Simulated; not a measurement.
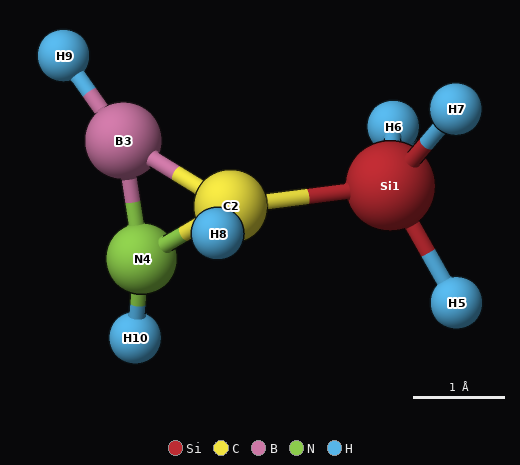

**Figure 1.** The structure as given in the input (ball-and-stick view, seen on its broad side; atoms are numbered from 1 in the order of the input).

**Single-point calculation of CH₆BNSi**

- system: CH₆BNSi
- method: RKS wB97X-V/cc-pVTZ-rifit

Some settings of this run were made unusual or wrong on purpose. The geometry comes from this level: PBE0-D4/def2-TZVP. Figures and captions count atoms from 1; the log counts them from 0 in places.

**The input**
```yaml
crystal:
  periodic: [false, false, false]
  atoms:
    - {symbol: Si, position_ang: [-1.120018, 0.712525, -0.532170]}
    - {symbol: C, position_ang: [0.617107, 0.095402, -0.261093]}
    - {symbol: B, position_ang: [1.127533, -0.340565, 1.160578]}
    - {symbol: N, position_ang: [0.832980, -1.280684, 0.253828]}
    - {symbol: H, position_ang: [-1.774962, 0.070749, -1.709310]}
    - {symbol: H, position_ang: [-1.949274, 0.408503, 0.667075]}
    - {symbol: H, position_ang: [-1.105551, 2.183110, -0.761881]}
    - {symbol: H, position_ang: [1.358665, 0.426010, -0.992726]}
    - {symbol: H, position_ang: [1.497711, -0.131805, 2.263739]}
    - {symbol: H, position_ang: [0.598908, -2.194345, -0.085040]}
basis:
  gaussian: {orbitals: cc-pVTZ-rifit}
hamiltonian: {xc: {name: wB97X-V}}
output: {forces: true}
```

Machine: 2 threads of Arm Neoverse V2, 23 GiB of memory available, shared host.

Launch command:
```bash
dft run in.yaml --threads 2 --pin off --events-out ev --progress --plain --max-ram 4352MiB
```

**Log**
```
Functional definition: wB97X-V
  name "wB97X-V"
  cite "Mardirossian & Head-Gordon, Phys. Chem. Chem. Phys. 16, 9904 (2014) doi:10.1039/C3CP54374A"
  cite "Becke, J. Chem. Phys. 107, 8554 (1997) doi:10.1063/1.475007"
  cite "Vydrov & Van Voorhis, J. Chem. Phys. 133, 244103 (2010) doi:10.1063/1.3521275"
  parameter omega = 0.3/bohr
  parameter cx = 0.167
  parameter cx1 = 0.603
  parameter cx2 = 1.194
  parameter css0 = 0.556
  parameter css1 = -0.257
  parameter cos0 = 1.219
  parameter cos1 = -1.850
  parameter b = 6.0
  parameter c = 0.01
  exchange = spin_sum(e_x_unif_sr(omega)*poly(b97_u_x, 1 - cx, cx1, cx2)) + cx*exact_x_sr(omega) + exact_x_lr(omega)
  correlation = spin_sum(e_c_pw_same_spin*poly(b97_u_same, css0, css1))
      + integral(e_c_pw_opposite_spin*poly(b97_u_opposite, cos0, cos1)) + vv10(b, c)
1515 factors; their error is unknown
300 factors; integrals over basis functions are off by at most 1.0e-5 eV
mean field evaluation 1: about -11026.6790 eV, gradient 2.5e1 eV
mean field evaluation 2: about -11027.2739 eV, gradient 2.1e1 eV
mean field evaluation 4: about -11028.1109 eV, gradient 1.5e0 eV
mean field evaluation 8: about -11028.1232 eV, gradient 3.5e-1 eV
mean field evaluation 16: about -11028.1233 eV, gradient 3.2e-5 eV
mean field -11028.12333740 eV, -405.2760575190 hartree, gradient 3.2e-5 eV, S^2 0.000000; 0 other end points of the search recorded, 0 dependent functions left out
the calculation of the forces begins
reference -11028.12333642 eV, -405.2760574829 hartree; 19, 19 occupied and 526, 526 virtual orbitals, 1515 factors
Total energy: -11028.12333642 eV, -405.2760574829 hartree
Atom 0 at    -1.120018     0.712525    -0.532170 Å, force    -0.179708    -0.001046    -0.035762 eV/Å
Atom 1 at     0.617107     0.095402    -0.261093 Å, force     0.098250    -0.031242    -0.097271 eV/Å
Atom 2 at     1.127533    -0.340565     1.160578 Å, force    -0.013519    -0.329488    -0.151460 eV/Å
Atom 3 at     0.832980    -1.280684     0.253828 Å, force    -0.026389     0.370617     0.312806 eV/Å
Atom 4 at    -1.774962     0.070749    -1.709310 Å, force     0.130489     0.131874     0.225163 eV/Å
Atom 5 at    -1.949274     0.408503     0.667075 Å, force     0.151305     0.054000    -0.208215 eV/Å
Atom 6 at    -1.105551     2.183110    -0.761881 Å, force    -0.012425    -0.279377     0.041908 eV/Å
Atom 7 at     1.358665     0.426010    -0.992726 Å, force    -0.113350    -0.098719     0.183673 eV/Å
Atom 8 at     1.497711    -0.131805     2.263739 Å, force    -0.090955    -0.067377    -0.311811 eV/Å
Atom 9 at     0.598908    -2.194345    -0.085040 Å, force     0.056302     0.250756     0.040969 eV/Å
Dipole moment:     0.086118    -0.271852    -0.067171 e Å
```

**Outcome**

```csv
quantity,value
outcome,converged
total energy,−11028.1233 eV
SCF solution under orbital rotations,stable
largest force (length of the vector),0.486 eV/Å
dipole moment,1.41 D
wall time,31 s (CPU time 59 s)
peak memory,2 GiB
```

The input was spoiled on purpose: basis. The program still converged, but the numbers can't be taken as results for the intended system.
